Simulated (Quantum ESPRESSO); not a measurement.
```
Ir Zr
1.0
     6.50178    0.00000    0.00000
     0.00000    6.50178    0.00000
     0.00000    0.00000    5.79367
Ir Zr
4 8
Direct
  0.00000 0.00000 0.25000
  0.50000 0.50000 0.75000
  0.00000 0.00000 0.75000
  0.50000 0.50000 0.25000
  0.32603 0.17397 0.00000
  0.82603 0.67397 0.50000
  0.17397 0.32603 0.50000
  0.67397 0.82603 0.00000
  0.82603 0.32603 0.00000
  0.32603 0.82603 0.50000
  0.17397 0.67397 0.00000
  0.67397 0.17397 0.50000
```

Space group I4/mcm; a structure from a database of computed crystals, not necessarily the ambient phase.

Level of theory: Quantum ESPRESSO Kohn-Sham DFT of a periodic cell, r2SCAN, SG15 PBE 1.2 (Quantum ESPRESSO 7.5).

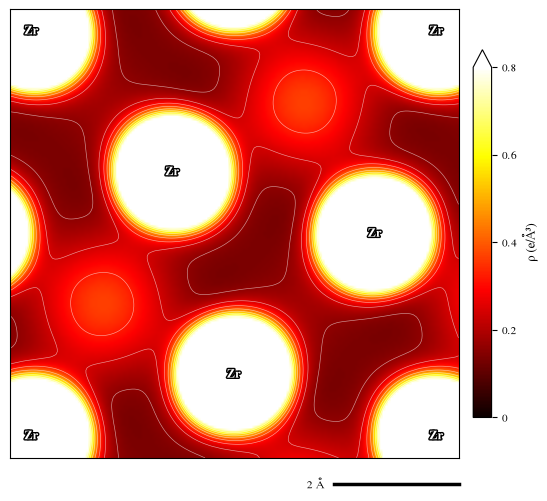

Zr$_{2}$Ir. Valence pseudo-density on the (001) plane of the conventional cell.

Core electrons are replaced by pseudopotentials, and the valence fields are smoothed inside the atomic spheres.

### Read the bonding off the picture.

- Atoms in the plane: Zr.
- Zr–Zr (3.20 Å): ρ is about 0.18 e/Å³ halfway.
- Between the atoms the lowest density in this plane is 0.13 e/Å³.

The r2SCAN band structure behind this (6 atoms in its input) needed 23 min (wall time) on 2 MPI ranks of Arm Neoverse V2. The host was shared with other jobs, which can slow a run.
